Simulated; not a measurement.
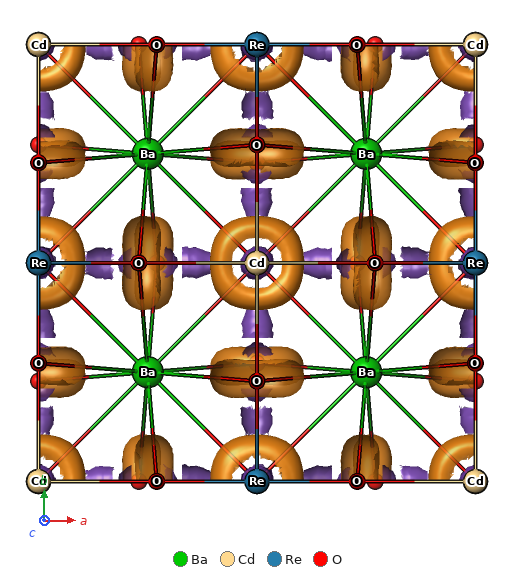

Figure 1: Ba₂CdReO₆. Density of the crystal less the densities of its Ba sublattice and of the rest (Cd, Re and O), each computed alone with the atoms in place (the rest with spin, the Ba sublattice without): orange surfaces at +0.04 and purple ones at −0.04 e/Å³, in the conventional cell seen along the c axis (the regions close to the nuclei are left out). Cores are masked to 1.0 Å (Ba), 0.9 Å (Cd), 0.9 Å (Re) and 0.6 Å (O).

Space group Fm-3m; the calculation finds a residual pressure of about −2 GPa at this fixed cell; spin-polarised. Net moment 1.0 μB in the 10-atom cell of the calculation; other magnetic orders weren't tried. The cell comes from a database of computed structures, not from a measurement.

Method: DFT PBE, scalar-relativistic, plane waves, PAW.

Core electrons are frozen (PAW), so the fields are smoothed inside the atomic spheres.

```yaml
crystal:
  lattice:
    - [8.45712, 0.00000, 0.00000]
    - [0.00000, 8.45712, 0.00000]
    - [0.00000, 0.00000, 8.45712]
  atoms:
    - { symbol: Ba, position: [0.75000, 0.25000, 0.25000] }
    - { symbol: Ba, position: [0.25000, 0.75000, 0.25000] }
    - { symbol: Ba, position: [0.25000, 0.25000, 0.75000] }
    - { symbol: Ba, position: [0.75000, 0.75000, 0.75000] }
    - { symbol: Ba, position: [0.25000, 0.25000, 0.25000] }
    - { symbol: Ba, position: [0.75000, 0.75000, 0.25000] }
    - { symbol: Ba, position: [0.75000, 0.25000, 0.75000] }
    - { symbol: Ba, position: [0.25000, 0.75000, 0.75000] }
    - { symbol: Cd, position: [0.00000, 0.00000, 0.00000] }
    - { symbol: Cd, position: [0.50000, 0.50000, 0.00000] }
    - { symbol: Cd, position: [0.50000, 0.00000, 0.50000] }
    - { symbol: Cd, position: [0.00000, 0.50000, 0.50000] }
    - { symbol: Re, position: [0.50000, 0.00000, 0.00000] }
    - { symbol: Re, position: [0.00000, 0.50000, 0.00000] }
    - { symbol: Re, position: [0.00000, 0.00000, 0.50000] }
    - { symbol: Re, position: [0.50000, 0.50000, 0.50000] }
    - { symbol: O, position: [0.00000, 0.00000, 0.27049] }
    - { symbol: O, position: [0.50000, 0.50000, 0.27049] }
    - { symbol: O, position: [0.50000, 0.00000, 0.77049] }
    - { symbol: O, position: [0.00000, 0.50000, 0.77049] }
    - { symbol: O, position: [0.72951, 0.00000, 0.00000] }
    - { symbol: O, position: [0.22951, 0.50000, 0.00000] }
    - { symbol: O, position: [0.22951, 0.00000, 0.50000] }
    - { symbol: O, position: [0.72951, 0.50000, 0.50000] }
    - { symbol: O, position: [0.27049, 0.00000, 0.00000] }
    - { symbol: O, position: [0.77049, 0.50000, 0.00000] }
    - { symbol: O, position: [0.77049, 0.00000, 0.50000] }
    - { symbol: O, position: [0.27049, 0.50000, 0.50000] }
    - { symbol: O, position: [0.50000, 0.00000, 0.22951] }
    - { symbol: O, position: [0.00000, 0.50000, 0.22951] }
    - { symbol: O, position: [0.00000, 0.00000, 0.72951] }
    - { symbol: O, position: [0.50000, 0.50000, 0.72951] }
    - { symbol: O, position: [0.50000, 0.22951, 0.00000] }
    - { symbol: O, position: [0.00000, 0.72951, 0.00000] }
    - { symbol: O, position: [0.00000, 0.22951, 0.50000] }
    - { symbol: O, position: [0.50000, 0.72951, 0.50000] }
    - { symbol: O, position: [0.00000, 0.27049, 0.00000] }
    - { symbol: O, position: [0.50000, 0.77049, 0.00000] }
    - { symbol: O, position: [0.50000, 0.27049, 0.50000] }
    - { symbol: O, position: [0.00000, 0.77049, 0.50000] }
```

Question: What does the difference density show?

Answer: Over the whole cell, outside the masked cores, the largest gain lies at the edge of the masked core of O, and the largest loss lies at the edge of the masked core of O.
About 0.6 e is rearranged for each Ba atom.
By Bader's partition Ba carries +1.57 e, so it gives electrons to the rest.

Question: How much energy binds the Ba sublattice to the rest, with both frozen?

Answer: E(crystal) − E(Ba sublattice) − E(rest) is −8.3 eV for each Ba atom (negative: bound). The references are the frozen sublattices, not the elements, so this isn't a formation energy. A moment in a sublattice run without spin would make it less negative.

Run times: 52 s (whole crystal), 41 s (the rest) and 3.7 s (sublattice Ba), on 2 threads of Arm Neoverse V1 (shared host).
